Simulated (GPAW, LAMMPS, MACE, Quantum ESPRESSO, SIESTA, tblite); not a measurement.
# Predicting plane-wave site energies from GPAW dzp, PBE: a vacancy of O in glassy B2O3 (65 atoms)

Density of this cell: 1.98 g/cm³. The cell holds 65 atoms: 26 B and 39 O. Its edges and angles: a = 9.126 Å, b = 9.126 Å, c = 9.126 Å, α = 90.0°, β = 90.0°, γ = 90.0°. 65 atoms (26 B, 39 O) placed at random at 1.93 g/cm³, melted at 3000 K for 20 ps at fixed volume with the Buckingham and Coulomb pair potential of Guillot and Sator (Geochim. Cosmochim. Acta 71, 1249 (2007)) with the boron terms of Wang et al. (J. Non-Cryst. Solids 498, 294 (2018)). Quenched from 3000 K to 300 K at 100 K/ps and fixed volume, held 10 ps at zero pressure. Then the atoms were relaxed with MACE MPA-0 medium in the fixed cell.

Calculated with Quantum ESPRESSO 7.5: PBE; plane waves, SSSP efficiency, 60/480 Ry; k-points Γ. The cheaper level is PBE; dzp orbitals, PAW, h 0.18 Å; k-points Γ. Each row is one cell with a vacancy of O, relaxed with MACE MPA-0 medium; both levels solve the same cells, and energies are counted from site O27 at each level.

```
energy from GPAW dzp, PBE (eV)  energy from plane waves (eV)  site
                         0.000                             0   O27
                         0.433                             ?     ?
                         1.515                         1.550   O50
                         6.477                         6.262   O42
                         7.091                         6.797   O49
```

**Question.** Fit a straight line to the rows given and interpolate to the withheld row.

Worked fit:

Take u as the energy from GPAW dzp, PBE and v as that from plane waves.

```
 u (eV)   v (eV)
      0        0
1.51512  1.54968
6.47744  6.26214
7.09125  6.79719
```

With n = 4: mean u = 3.77095, mean v = 3.65225, Σ(u − ū)² = 37.658, Σ(u − ū)(v − v̄) = 36.021. Slope b = 36.021 / 37.658 = 0.95653; intercept a = v̄ − b ū = 0.045225.

At the withheld site u = 0.4329, and v = a + b u.

Prediction at 0.433: 0.4593 eV. The run gave 0.4223 eV, so the fit is high by 0.037 eV (8.8 % of the value).

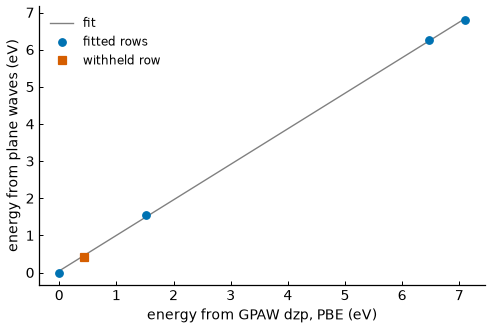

The fit, the rows that it rests on and the withheld row.

The slope of 0.96 says that GPAW dzp, PBE spreads the sites about as widely as plane waves do. Taken as it stands, without the line, its value misses the withheld site by 0.011 eV. Among the rows given, the largest miss of the fit is at 1.515, by 0.055 eV (0.81 % of the range of the table).

Limits: Few sites, one cell. The geometries are those of MACE MPA-0 medium, not of DFT.

Measured cost of this study's runs, whether or not they are used above, on shared hosts:

| program | run | level | formula | atoms | k-mesh | basis | hardware | runs | wall time |
| --- | --- | --- | --- | --- | --- | --- | --- | --- | --- |
| Quantum ESPRESSO's pw.x | SCF | PBE | B2O3 | 65 | 1×1×1 | – | 2 MPI ranks of Arm Neoverse V1 | 1 | 93 s |
| Quantum ESPRESSO's pw.x | SCF | PBE | B13O19 | 64 | 1×1×1 | – | 2 MPI ranks of Arm Neoverse V1 | 5 | 88 s to 2 min each |

[Logs are printed without paths, hosts, clocks, repeated set-up lines and the standing remarks that a program may print on its own settings, such as how far it seeks lower states.]

[Hosts, paths, dates, database ids (printed as entryN), source tags and the programs' standing remarks are cut or masked in the printed files.]
